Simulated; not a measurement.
# Ni on the Ga site in GaP: how the atoms around it move

Ni on the Ga site in GaP, a crystal with space group F4̄3m: charge state −1, in a supercell of 64 atoms whose total spin moment was set to 2 μB. The atoms were relaxed with PBE.

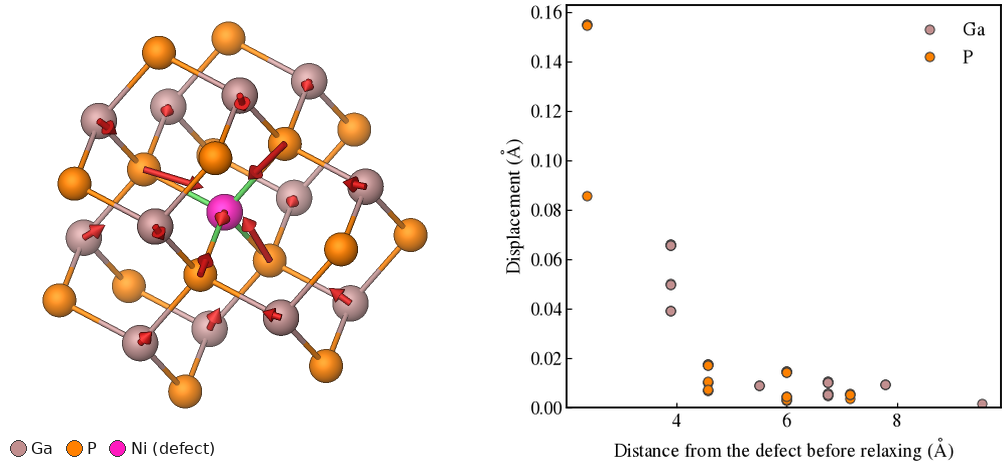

Left: the surroundings of the defect before relaxing, with arrows 10 times as long as the displacements. Right: how far each other atom moves.

The nearest neighbours of the Ni atom are four P. Their distance from it shrinks from 2.38 to 2.25 Å on average. The largest displacement of another atom is 0.16 Å; beyond 5.5 Å, half the shortest distance between a defect and its periodic image, no atom moves by more than 0.02 Å.

Run time: 8.1 min on 2 threads of Arm Neoverse V2, shared host (relaxation of atoms, PBE, spin-polarised, Ga31NiP32, 64 atoms, charge -1, k-mesh 1×1×1, cutoff 420 eV).
